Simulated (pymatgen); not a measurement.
# What a change of the lattice constants does to the lines of Pb₃Br₂O₂

Pb₃Br₂O₂ (space group Pnma, No. 62), a = 12.248 Å, b = 5.874 Å and c = 9.810 Å. Kinematic patterns for Mo Kα radiation (0.7107 Å), computed for this cell and for copies with all axes scaled by −1.0 % and +0.5 %.

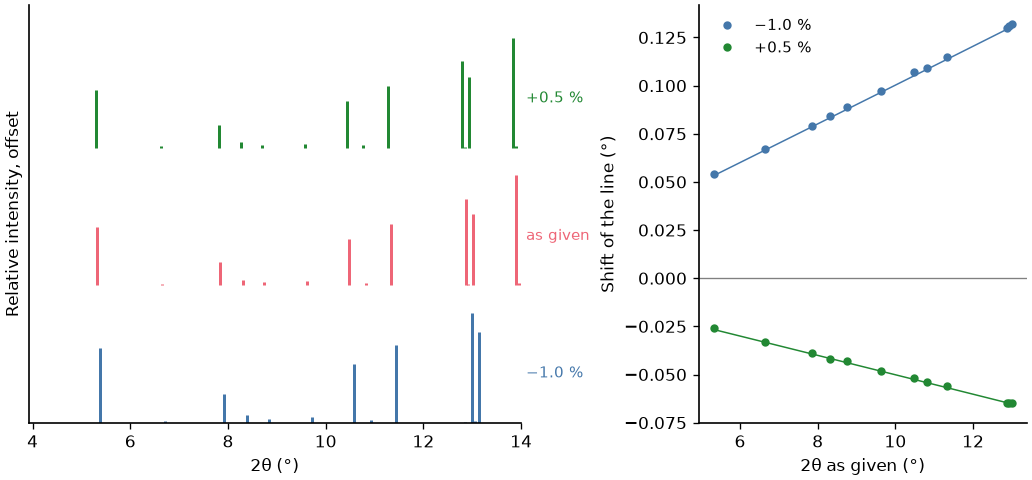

When every axis shrinks by 1.0 %, (101) at 5.32° moves by 0.05° and (302) at 13.01° by 0.13°. Differentiating Bragg's law gives Δ(2θ) = −2 tan θ · Δd/d (the curves on the right), so the same strain shifts lines at high angles most. That's why lattice constants are best taken from them.

What the underlying runs cost (pymatgen, X-ray powder pattern, Pb3Br2O2): 3 runs, 2 to 2.5 s each, on 1 thread of AMD EPYC 7R43 (Zen 3), shared host.
